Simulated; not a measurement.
# V_O in CaO (Fm-3m), charge +1

Aim: the structure, spin and electronic states of V_O in CaO (Fm-3m) with charge +1. The model is a cell of 54 host atoms with 1 O taken out.

Program: an electronic-structure code. Level of theory: plane-wave PAW DFT, r2SCAN; relaxation and single points of a defect supercell at fixed charge in a uniform background. Results are calculated unless marked as measured.

## Step 1: The starting structure

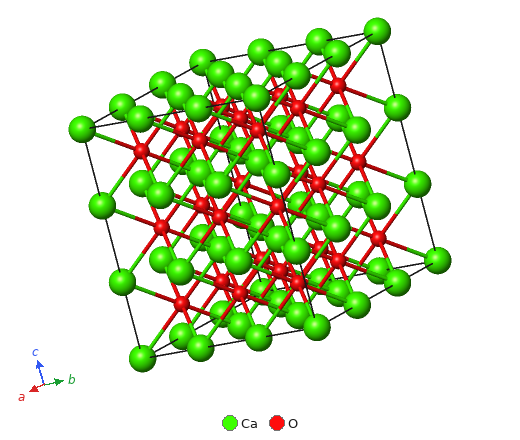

The cell as given, slightly off an axis (calcium green, oxygen red). Bonds to atoms that aren't drawn are left out. Some periodic images of atoms are drawn too.

The cell holds 53 atoms: 27 Ca and 26 O. Cell: a = 10.020 Å, b = 10.020 Å, c = 10.020 Å, α = 60.0°, β = 60.0°, γ = 60.0°. It derives from CaO (space group Fm-3m). Nearest the centre at fractional (0.500, 0.500, 0.500): Ca46 at 2.36 Å, Ca50 at 2.36 Å, Ca34 at 2.36 Å, Ca28 at 2.36 Å, Ca44 at 2.36 Å, Ca32 at 2.36 Å, O29 at 3.34 Å, O12 at 3.34 Å. The cell carries charge +1.

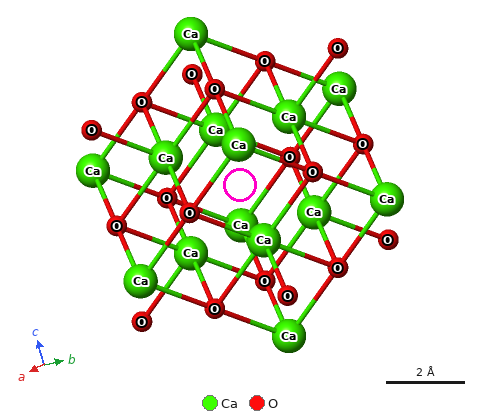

The atoms within 5 Å of the centre. A ring marks the centre wherever it is empty.

As a file:

```xyz
53
Lattice="0.0000 7.0852 7.0852 7.0852 0.0000 7.0852 7.0852 7.0852 0.0000" Properties=species:S:1:pos:R:3 pbc="T T T"
Ca    0.0000    0.0000    0.0000
O     2.3617    2.3617    2.3617
Ca    2.3617    2.3617    0.0000
O     4.7235    4.7235    2.3617
Ca    4.7235    4.7235    0.0000
O     7.0852    7.0852    2.3617
Ca    2.3617    0.0000    2.3617
O     4.7235    2.3617    4.7235
Ca    4.7235    2.3617    2.3617
O     7.0852    4.7235    4.7235
Ca    7.0852    4.7235    2.3617
O     9.4469    7.0852    4.7235
Ca    4.7235    0.0000    4.7235
O     7.0852    2.3617    7.0852
Ca    7.0852    2.3617    4.7235
O     9.4469    4.7235    7.0852
Ca    9.4469    4.7235    4.7235
O    11.8086    7.0852    7.0852
Ca    0.0000    2.3617    2.3617
O     2.3617    4.7235    4.7235
Ca    2.3617    4.7235    2.3617
O     4.7235    7.0852    4.7235
Ca    4.7235    7.0852    2.3617
O     7.0852    9.4469    4.7235
Ca    2.3617    2.3617    4.7235
O     4.7235    4.7235    7.0852
Ca    4.7235    4.7235    4.7235
Ca    7.0852    7.0852    4.7235
O     9.4469    9.4469    7.0852
Ca    4.7235    2.3617    7.0852
O     7.0852    4.7235    9.4469
Ca    7.0852    4.7235    7.0852
O     9.4469    7.0852    9.4469
Ca    9.4469    7.0852    7.0852
O    11.8086    9.4469    9.4469
Ca    0.0000    4.7235    4.7235
O     2.3617    7.0852    7.0852
Ca    2.3617    7.0852    4.7235
O     4.7235    9.4469    7.0852
Ca    4.7235    9.4469    4.7235
O     7.0852   11.8086    7.0852
Ca    2.3617    4.7235    7.0852
O     4.7235    7.0852    9.4469
Ca    4.7235    7.0852    7.0852
O     7.0852    9.4469    9.4469
Ca    7.0852    9.4469    7.0852
O     9.4469   11.8086    9.4469
Ca    4.7235    4.7235    9.4469
O     7.0852    7.0852   11.8086
Ca    7.0852    7.0852    9.4469
O     9.4469    9.4469   11.8086
Ca    9.4469    9.4469    9.4469
O    11.8086   11.8086   11.8086
```

The host's dielectric constants go in as inputs: 3.85 for the electrons alone, 16.67 with the ions, computed on the host (DFPT, PBEsol, on the r2SCAN cell), and a cell off the functional's own equilibrium shifts the ionic part.

The relaxed host is scaled by −1.5 % along all axes; the dielectric constants are those of the unstrained host.

The cell's shortest repeat is 10.0 Å.

The total moment is held at 1 μB.

## Step 2: Relaxation, r2SCAN

Random displacements of about 0.05 Å break the site symmetry at the start, so that the relaxation can reach a distorted minimum if there is one. Forces are taken at one point at (¼, ¼, ¼). The cell holds 1 electron fewer than the neutral one, with a uniform background that keeps it neutral on the whole. The electron count is odd, so at least one spin is unpaired; this run locks the moment at 1 μB.

Contents of qp1_M1.relax/input.yaml:

```yaml
crystal:
  lattice:
    - [0.0, 2.361727, 2.361727]
    - [2.361727, 0.0, 2.361727]
    - [2.361727, 2.361727, 0.0]
  atoms:
    - { symbol: Ca, position: [0.0, 0.0, 0.0] }
    - { symbol: O, position: [0.5, 0.5, 0.5] }
  supercell: [3, 3, 3]
  defects: [{ vacancy: 27 }]
total_charge: 1
basis:
  ecutwfc: 500
  xc_grid: 2
hamiltonian:
  xc: r2scan
  pseudopotentials: { kind: paw, paw: { folder: soft_1 } }
kpoints:
  mp_grid: { grid: [1, 1, 1], shift: [0.25, 0.25, 0.25] }
magnetization:
  spin_polarized: true
  initial_magnetization: 1
  spin_locking: { lock_magnetization: hard }
scf:
  occupations: { method: fixed }
  max_iter: 60
output:
  forces: true
  charged_corrections: { epsilon: 3.85, static_epsilon: 16.67 }
relax:
  f_tol: 0.02
  max_steps: 80
  random_displacement: { amplitude: 0.05, seed: 979 }
checkpoint:
  write: "../qp1_M1.relax.run"
  compress: false
  write_wavefunctions: true
  write_every: 100000
```

Run with:

```
dft run input.yaml --threads 4 --pin off --max-ram 15073MiB --backend cpu --events-out ev --progress --plain --runs-dir out
```

Numbers of over 12 decimals in the logs are rounded to 6 here.

The log of the run:

```text
[... repeated set-up lines and file paths are left out, and long positions are rounded to six places ...]
Warning: This run holds its total moment fixed (magnetization.spin_locking.lock_magnetization: hard) and mixes its density by anderson or broyden (scf.mixing.algorithm, typed or taken by auto). [...]
Engine: dft, aarch64-unknown-linux-gnu
Pseudopotentials: kind: paw
Pseudopotential: Ca, paw, valence charge 10, recommended cutoff 500 eV (meta_gga), soft_1/Ca.paw
Pseudopotential: O, paw, valence charge 6, recommended cutoff 500 eV (meta_gga), soft_1/O.paw
Functional definition: r2SCAN
  parameter k0 = 0.174
  parameter k1 = 0.065
  parameter a1 = 4.9479
  exchange = r2scan_x(k0 = k0, k1 = k1, a1 = a1)
  correlation = r2scan_c
Crystal: 53 atoms, lattice volume = 711.349 Å³
Basis set: ecut = 500 eV, 18149 PW (Γ), exchange–correlation on 150×150×150 points (8 copies of the dense FFT grid, shifted against one another)
Bands: 266, of which v1, the nominal top of the filled ones, is band 213 counted from 1 (212 counted from 0)
Symmetry: 1 space group operations
k-points: 1
Non-local potential: Ca, projectors of the file, l = 0: 3, l = 1: 2, l = 2: 2
Non-local potential: O, projectors of the file, l = 0: 2, l = 1: 2, l = 2: 1
PAW form: soft (Blöchl's): semilocal exchange-correlation on the pseudo side does not see the compensation charge
PAW frozen core: Ca, regenerated for the run's functional (the file was generated under x = pbe(κ = 0.804, μ = 0.219515), c = pbe(β = 0.066725))
PAW frozen core: O, regenerated for the run's functional (the file was generated under x = pbe(κ = 0.804, μ = 0.219515), c = pbe(β = 0.066725))
PAW one-centre angular grid: Ca, 302 points (default); XC on 160 Gauss nodes
PAW one-centre angular grid: O, 302 points (default); XC on 160 Gauss nodes
Initial density: superposition of atomic densities (chi_scale 0.1, normalization cell, long waves kept (reshape's long-wave potential 0.31 eV rms))
Starting moments: Σ|m| = 1 μB on 53 of 53 sites
Initial wavefunctions: pseudopotential atomic-orbital guess
Functional: x = r2scan, c = r2scan; τ floored in thin density (d = 2e-4 eV/Å³)
SCF iter   1: F=—  HF=-64079.815695 eV  |F-HF|=—  |Δ(HF+E_count)|=         —  Δρ=4.31e-2 (↑4.30e-2 ↓4.31e-2)  dr2=4.72e1  dr2_τ=3.18e-1  dr2_m=5.60e-2  M=1.000 μB ∫|m|=1.060 μB  β_m=1.20  ethr=3.10e-3  ⟨swp⟩=11.0  Hψ=2846  notcnv=0  defer=98
preconditioner: auto → Resta (q_TF=auto, 2.504 Å⁻¹)  ε∞=3.1  [insulator: Δε(μ)=0.785 eV  Ē_g=18.523 eV  n_scr=168 (ndim 8)  ℏωp=26.8 eV  f_vac=0.000  ε∞_Penn≈3.1]
spin=Collinear: Resta preconditioning applied to the charge; magnetization (m = ρ↑ − ρ↓) channel mixes plain (no charge-response kernel on spin).
SCF iter   2: F=—  HF=-64075.599526 eV  |F-HF|=—  |Δ(HF+E_count)|=    4.22e0  Δρ=1.97e-2 (↑1.97e-2 ↓1.96e-2)  dr2=1.13e1  dr2_τ=1.98e-1  dr2_m=1.36e-3  M=1.000 μB ∫|m|=1.132 μB  β_m=1.20  ethr=3.10e-3  ⟨swp⟩=3.5  Hψ=1013  notcnv=0  defer=102  κ⁻¹=1.0e0(r=1)
SCF iter   3: F=—  HF=-64075.191073 eV  |F-HF|=—  |Δ(HF+E_count)|=   4.08e-1  Δρ=1.23e-2 (↑1.23e-2 ↓1.23e-2)  dr2=4.75e0  dr2_τ=5.82e-2  dr2_m=1.93e-4  M=1.000 μB ∫|m|=1.072 μB  β_m=1.20  ethr=2.66e-3  ⟨swp⟩=3.5  Hψ=939  notcnv=0  defer=100  κ⁻¹=4.2e-2(r=2)
SCF iter   4: F=—  HF=-64076.338614 eV  |F-HF|=—  |Δ(HF+E_count)|=    1.15e0  Δρ=4.62e-3 (↑4.62e-3 ↓4.62e-3)  dr2=4.81e-1  dr2_τ=8.77e-3  dr2_m=4.26e-4  M=1.000 μB ∫|m|=1.029 μB  β_m=1.20  ethr=1.12e-3  ⟨swp⟩=2.5  Hψ=877  notcnv=0  defer=100  κ⁻¹=7.4e-3(r=3)
SCF iter   5: F=—  HF=-64076.483555 eV  |F-HF|=—  |Δ(HF+E_count)|=   1.45e-1  Δρ=2.93e-3 (↑2.90e-3 ↓2.93e-3)  dr2=1.29e-1  dr2_τ=3.68e-3  dr2_m=2.75e-5  M=1.000 μB ∫|m|=1.031 μB  β_m=1.20  ethr=1.13e-4  ⟨swp⟩=5.0  Hψ=875  notcnv=0  defer=103  κ⁻¹=9.4e-4(r=4)
SCF iter   6: F=—  HF=-64076.524024 eV  |F-HF|=—  |Δ(HF+E_count)|=   4.05e-2  Δρ=5.13e-4 (↑5.13e-4 ↓4.60e-4)  dr2=4.11e-3  dr2_τ=1.32e-4  dr2_m=9.73e-5  M=1.000 μB ∫|m|=1.038 μB  β_m=1.20  ethr=3.04e-5  ⟨swp⟩=3.0  Hψ=877  notcnv=0  defer=102  κ⁻¹=1.1e-4(r=5)
SCF iter   7: F=—  HF=-64076.524654 eV  |F-HF|=—  |Δ(HF+E_count)|=   6.30e-4  Δρ=2.64e-4 (↑2.64e-4 ↓2.63e-4)  dr2=7.74e-4  dr2_τ=5.23e-5  dr2_m=4.80e-6  M=1.000 μB ∫|m|=1.032 μB  β_m=1.20  ethr=9.66e-7  ⟨swp⟩=3.0  Hψ=673  notcnv=0  defer=103  κ⁻¹=1.7e-5(r=6)
SCF iter   8: F=—  HF=-64076.525462 eV  |F-HF|=—  |Δ(HF+E_count)|=   8.08e-4  Δρ=1.63e-4 (↑1.63e-4 ↓1.58e-4)  dr2=2.53e-4  dr2_τ=1.82e-5  dr2_m=2.68e-6  M=1.000 μB ∫|m|=1.031 μB  β_m=1.20  ethr=1.82e-7  ⟨swp⟩=2.0  Hψ=848  notcnv=0  defer=103  κ⁻¹=4.5e-6(r=7)
SCF iter   9: F=—  HF=-64076.525875 eV  |F-HF|=—  |Δ(HF+E_count)|=   4.12e-4  Δρ=3.69e-5 (↑3.48e-5 ↓3.69e-5)  dr2=1.70e-5  dr2_τ=5.72e-7  dr2_m=2.34e-7  M=1.000 μB ∫|m|=1.032 μB  β_m=1.20  ethr=5.95e-8  ⟨swp⟩=2.0  Hψ=865  notcnv=0  defer=103  κ⁻¹=4.8e-7(r=8)
SCF iter  10: F=-64076.525873 eV  HF=-64076.525873 eV  |F-HF|=1.27e-7  |Δ(HF+E_count)|=   1.52e-6  Δρ=1.28e-5 (↑1.28e-5 ↓1.19e-5)  dr2=3.13e-6  dr2_τ=4.37e-8  dr2_m=3.37e-8  M=1.000 μB ∫|m|=1.032 μB  ethr=2.35e-9  ⟨swp⟩=3.0  Hψ=1257  notcnv=0
SCF 1 converged in 10 iterations: F = -64076.525873 eV  dr2 = 3.13e-6
  greatest PAW one-centre occupation: 0.995 electrons in one spin orbital (limit 2), on the Ca atom at site 27 (counted from 0), in its partial waves of l = 0
relax step   1: F+E_penalty+E_count = -64076.52587319 eV  Δ(F+E_penalty+E_count) = +0.000e0 eV  max|allowed force component| = 1.630e0 eV/Å  Δτ_max = 0.0000 Å  (10 SCF iters, dr2 threshold 1.00e-5 eV, accepted)
[... the SCF cycles and remarks between the steps are left out from here to the last step ...]
relax step   2: F+E_penalty+E_count = -64077.31318325 eV  Δ(F+E_penalty+E_count) = -7.873e-1 eV  max|allowed force component| = 9.701e-1 eV/Å  Δτ_max = 0.1949 Å  (7 SCF iters, dr2 threshold 1.00e-4 eV, accepted)
relax step   3: F+E_penalty+E_count = -64077.59961365 eV  Δ(F+E_penalty+E_count) = -2.864e-1 eV  max|allowed force component| = 1.148e-2 eV/Å  Δτ_max = 0.0724 Å  (7 SCF iters, dr2 threshold 5.88e-5 eV, accepted)
iter 1 solved again at ethr=2.56e-9 eV; its pass at ethr=3.10e-3 eV (dr2=1.09e-5 eV) is discarded
SCF iter   1: F=—  HF=-64077.599610 eV  |F-HF|=—  |Δ(HF+E_count)|=         —  Δρ=3.10e-5 (↑3.07e-5 ↓3.10e-5)  dr2=1.09e-5  dr2_τ=4.91e-7  dr2_m=4.50e-8  M=1.000 μB ∫|m|=1.030 μB  β_m=1.20  ethr=2.56e-9  ⟨swp⟩=1.0  Hψ=1384  notcnv=0  defer=98
SCF iter   2: F=—  HF=-64077.599612 eV  |F-HF|=—  |Δ(HF+E_count)|=   2.11e-6  Δρ=2.24e-5 (↑2.24e-5 ↓2.24e-5)  dr2=6.14e-6  dr2_τ=2.64e-7  dr2_m=1.72e-9  M=1.000 μB ∫|m|=1.030 μB  β_m=1.20  ethr=2.56e-9  ⟨swp⟩=2.0  Hψ=600  notcnv=0  defer=98  κ⁻¹=1.0e0(r=1)
SCF iter   3: F=—  HF=-64077.599616 eV  |F-HF|=—  |Δ(HF+E_count)|=   4.03e-6  Δρ=4.92e-6 (↑4.84e-6 ↓4.92e-6)  dr2=5.36e-7  dr2_τ=1.16e-8  dr2_m=1.21e-8  M=1.000 μB ∫|m|=1.030 μB  β_m=1.20  ethr=1.44e-9  ⟨swp⟩=2.0  Hψ=836  notcnv=0  defer=99  κ⁻¹=2.3e-2(r=2)
SCF iter   4: F=—  HF=-64077.599616 eV  |F-HF|=—  |Δ(HF+E_count)|=   9.06e-8  Δρ=2.83e-6 (↑2.78e-6 ↓2.83e-6)  dr2=1.81e-7  dr2_τ=1.84e-9  dr2_m=1.93e-9  M=1.000 μB ∫|m|=1.030 μB  β_m=1.20  ethr=1.26e-10  ⟨swp⟩=2.0  Hψ=703  notcnv=0  defer=99  κ⁻¹=1.8e-2(r=3)
SCF iter   5: F=-64077.599616 eV  HF=-64077.599616 eV  |F-HF|=5.00e-9  |Δ(HF+E_count)|=   1.65e-8  Δρ=1.06e-6 (↑1.06e-6 ↓1.06e-6)  dr2=2.55e-8  dr2_τ=4.62e-10  dr2_m=4.92e-11  M=1.000 μB ∫|m|=1.030 μB  ethr=2.35e-11  ⟨swp⟩=3.0  Hψ=1390  notcnv=0
SCF 4 converged in 5 iterations: F = -64077.599616 eV  dr2 = 2.55e-8
relax step   4: F+E_penalty+E_count = -64077.59961591 eV  Δ(F+E_penalty+E_count) = -2.257e-6 eV  max|allowed force component| = 1.115e-2 eV/Å  Δτ_max = 0.0000 Å  (5 SCF iters, accepted)
NSCF: frozen V_eff on 1 k-points
the band table was solved once a step of the walk had ended and its energy, with any forces and stress, was formed, with the checks that follow a solve (2418 applications of the Hamiltonian). They found nothing against the state; [...]
iter 1 solved again at ethr=5.99e-12 eV; its pass at ethr=3.10e-3 eV (dr2=2.55e-8 eV) is discarded
SCF iter   1: F=—  HF=-64077.599616 eV  |F-HF|=—  |Δ(HF+E_count)|=         —  Δρ=1.06e-6 (↑1.06e-6 ↓1.06e-6)  dr2=2.55e-8  dr2_τ=4.62e-10  dr2_m=4.92e-11  M=1.000 μB ∫|m|=1.030 μB  β_m=1.20  ethr=5.99e-12  ⟨swp⟩=1.0  Hψ=1476  notcnv=0
SCF iter   2: F=-64077.599616 eV  HF=-64077.599616 eV  |F-HF|=2.18e-9  |Δ(HF+E_count)|=  2.11e-10  Δρ=7.75e-7 (↑7.74e-7 ↓7.75e-7)  dr2=1.44e-8  dr2_τ=2.21e-10  dr2_m=1.95e-12  M=1.000 μB ∫|m|=1.030 μB  ethr=5.99e-12  ⟨swp⟩=2.0  Hψ=965  notcnv=0
SCF 5 converged in 2 iterations: F = -64077.599616 eV  dr2 = 1.44e-8
NSCF: frozen V_eff on 1 k-points
the band table was solved once a step of the walk had ended and its energy, with any forces and stress, was formed, with the checks that follow a solve (1721 applications of the Hamiltonian). They found nothing against the state; [...]
SCF converged after 2 iterations
Stability not checked: this state was not tested for a lower state beside it, because the mixer in use, unlike msr1, does not test its closes by its own steps (another_mixer; see scf.mixing.algorithm and scf.lower_state_search)
Magnetization: 1.0000 μB (213.0000 up, 212.0000 down)
Absolute magnetization: 1.0327 μB (∫|ρ↑−ρ↓|, with the PAW one-centre terms)
Spin contamination: 0.0009 ħ² per cell (⟨S²⟩ above its minimum at these occupations)
Per-site moments (μB) at R_I (Å): [(0.000689259, 0.973098), (4.285671123818439e-5, 0.972485), (0.000520734, 0.972485), [... 50 left out ...]
Free energy (F): -64077.599616 eV
Harris-Foulkes:  -64077.599616 eV  (|F-HF|=2.18e-9)
Internal energy: -64077.599616 eV  (E = F + TS)
E sigma→0 (E₀):  -64077.599616 eV
Fermi energy:    9.668458 (↑ 9.668458, ↓ 7.765686) eV
--- Per-component energies (eV) ---
  E_band       = -2837.237448
  E_kinetic    = 11385.153365
  E_local      = -23669.501760  (includes V_loc(G=0)·N_el)
  E_nonlocal   = 3767.909859
  E_hartree    = 7932.388341
  E_xc         = -5336.503527
  E_vxc        = -7595.871437  (∫ρ·V_xc dr)
  E_paw        = -27807.029525  (= ΣΔE_a)
  E_vpaw       = -3053.914841  (= ΣTr[D̂ρ^β])
  E_aug_tail   = 0.007421  (compensation charges beyond the density's cutoff)
  E_vtau       = 464.201621  (kinetic-family band-sum trace: ∫τ·v_τ [+ j·A + Jᵃ·Aᵃ] dr)
  E_ewald      = -30343.235350
  E_core_change = -6.788439  (= ΣΔE_core)
  E_smearing   = -0.000000  (= −TS)
  E_closure    = 0.000000  (closes the sum)
  E_deformation_potential = 20.076680  (in the stress; not in F)
  Σ components = -64077.599616   (vs F -64077.599616, Δ=0.00e0)
--- Forces (eV/Å), atoms counted from 1 ---
  atom   1  Ca    -0.00183093     0.00281125     0.00237692
  atom   2  O      0.00041706     0.00042014     0.00418464
  [... 9 atoms left out ...]
  atom  12  O     -0.00095372     0.00345044     0.00325455
  [... 3 atoms left out ...]
  atom  16  O     -0.00156773     0.00337897     0.00579443
  [... 11 atoms left out ...]
  atom  28  Ca    -0.00949041     0.00066210    -0.00965496
  atom  29  O     -0.00094352    -0.00806083     0.00882065
  [... 1 atom left out ...]
  atom  31  O     -0.00284093     0.00140662     0.00193146
  atom  32  Ca    -0.00674934    -0.00657279    -0.00554163
  [... 1 atom left out ...]
  atom  34  Ca     0.00551500     0.01206159     0.00726286
  [... 9 atoms left out ...]
  atom  44  Ca    -0.00456601    -0.00184611    -0.01014269
  [... 1 atom left out ...]
  atom  46  Ca     0.00627703     0.00744940     0.00194495
  [... 3 atoms left out ...]
  atom  50  Ca     0.01001639     0.00846284     0.00391737
  [... 3 atoms left out ...]
  max |Σ_I F_I| component: 7.82e-2 eV/Å
--- Charged-cell corrections in eV (Makov–Payne, q = +1.000 e, ε = 16.670) ---
  F (periodic)     = -64077.599616  (uncorrected; the corrections below are reported, never added to it)
  E_corr1          = +0.139743  (monopole, q²α_M/2εL)
  F Makov-Payne    = -64077.459872  (F + E_corr1; no measured alignment; for a localised charge, not one spread in a band: unchecked)
  no potential alignment in this run, which stands beside a crystal: run the host's input off dft write-host-input, and read the two finished runs by dft place-levels (neither reads a slab, a wire or a sheet, whose cell leaves a vacuum)
--- Band table (eV) ---
  k-point 0 ↑: bands = ["-31.0951", "-31.0648", "-31.0623", "-31.0609", [... 258 left out ...] "16.4745", "16.4752", "16.5005", "16.5670"]
  k-point 0 ↓: bands = ["-31.0635", "-31.0337", "-31.0305", "-31.0291", [... 258 left out ...] "16.4970", "16.4976", "16.5196", "16.5759"]
--- Relaxed structure (4 steps of the walk, 4 accepted, 0 SCFs on fresh bases) ---
  F+E_penalty+E_count = -64077.59961591 eV   max|allowed force component| = 1.115e-2 eV/Å
  atoms:
    - { symbol: Ca, position: [0.001182, -0.000358, 0.000524] }
    - { symbol: O, position: [0.167558, 0.165997, 0.166984] }
    [... 9 atoms left out ...]
    - { symbol: O, position: [0.170273, 0.499639, 0.831360] }
    [... 3 atoms left out ...]
    - { symbol: O, position: [0.170235, 0.830485, 0.500531] }
    [... 11 atoms left out ...]
    - { symbol: Ca, position: [0.327782, 0.326341, 0.673753] }
    - { symbol: O, position: [0.501191, 0.499517, 0.831420] }
    [... 1 atom left out ...]
    - { symbol: O, position: [0.501152, 0.830509, 0.169673] }
    - { symbol: Ca, position: [0.327809, 0.673005, 0.327064] }
    [... 1 atom left out ...]
    - { symbol: Ca, position: [0.327799, 0.673083, 0.673891] }
    [... 9 atoms left out ...]
    - { symbol: Ca, position: [0.674599, 0.326245, 0.327026] }
    [... 1 atom left out ...]
    - { symbol: Ca, position: [0.674631, 0.326330, 0.673857] }
    [... 3 atoms left out ...]
    - { symbol: Ca, position: [0.674633, 0.673036, 0.327121] }
    [... 3 atoms left out ...]
```

Elapsed: 2.6 min, on 4 threads of Arm Neoverse V2, shared host; peak memory 3 GiB; 10 min of CPU time.

The steps of the relaxation:

```csv
step,energy less that of the first step (eV),largest force component (eV/Å)
1,0.0000,1.6299
2,-0.7873,0.9701
3,-1.0737,0.0115
4,-1.0737,0.0112
```

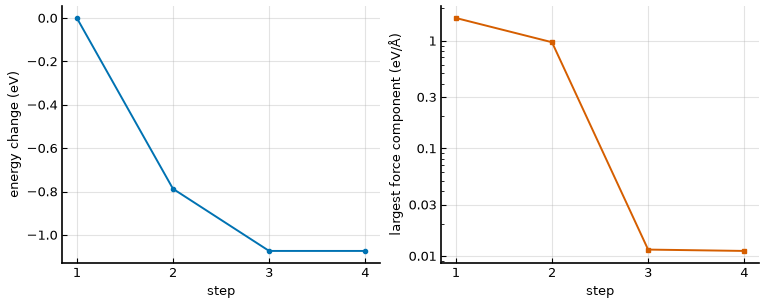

Energy and largest force along the relaxation.

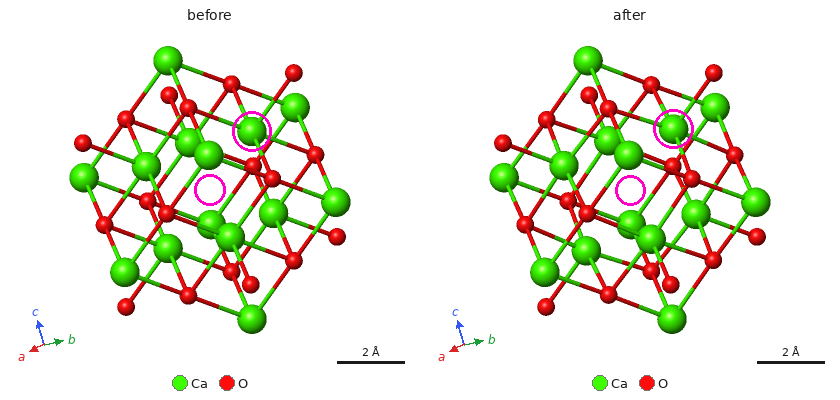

Before and after: the atoms that start within 5 Å of the centre. Ca34, which moves most, is ringed if it is among them. A ring with no atom in it marks the empty centre.

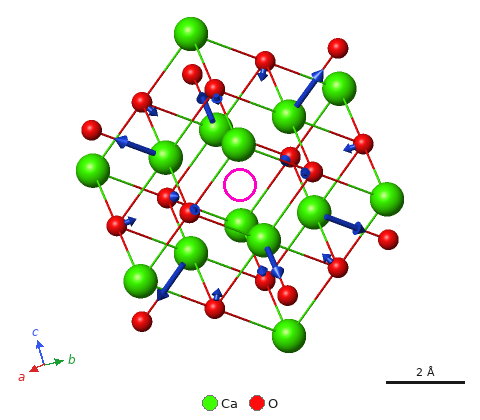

Displacements in the relaxation from the typed sites near the centre, exaggerated, the mean shift taken out; the longest in the cell stands for 0.10 Å. A ring marks the centre wherever it is empty.

The atoms that moved most (Å, from the sites as typed, ahead of the random displacement, the mean shift of all atoms taken out):

```csv
atom,dx,dy,dz,length
Ca34,0.096,0.000,0.000,0.096
Ca44,-0.096,-0.001,0.000,0.096
Ca50,0.000,0.000,0.096,0.096
Ca32,0.000,-0.096,0.000,0.096
Ca46,0.000,0.095,0.001,0.095
Ca28,0.000,-0.001,-0.095,0.095
O33,-0.017,0.000,-0.018,0.025
O43,0.018,0.001,-0.018,0.025
```

The largest force component ends at 0.0111 eV/Å, within the tolerance of 0.02 eV/Å. The energy fell by 1.07 eV, counted from the randomly displaced start.

The atoms nearest to the centre after the run:

```csv
atom,distance (Å)
Ca32,2.445
Ca28,2.451
Ca44,2.457
Ca34,2.458
Ca50,2.463
Ca46,2.469
O10,3.302
O26,3.306
O16,3.308
O22,3.311
O31,3.311
O12,3.312
O43,3.319
O24,3.320
O33,3.320
O39,3.324
```

(Part 1 of 2 ends here.)

[Logs are printed without paths, hosts, clocks, repeated set-up lines and the standing remarks that a program may print on its own settings, such as how far it seeks lower states.]

[Hosts, paths, dates, database ids (printed as entryN), source tags and the programs' standing remarks are cut or masked in the printed files.]

[A defect's name tells the site on which it was built; relaxed atoms can leave that site.]

[For some hosts the program warned that the k-mesh of the response run may be too coarse for force constants and the static dielectric constant; such warnings are not shown here.]
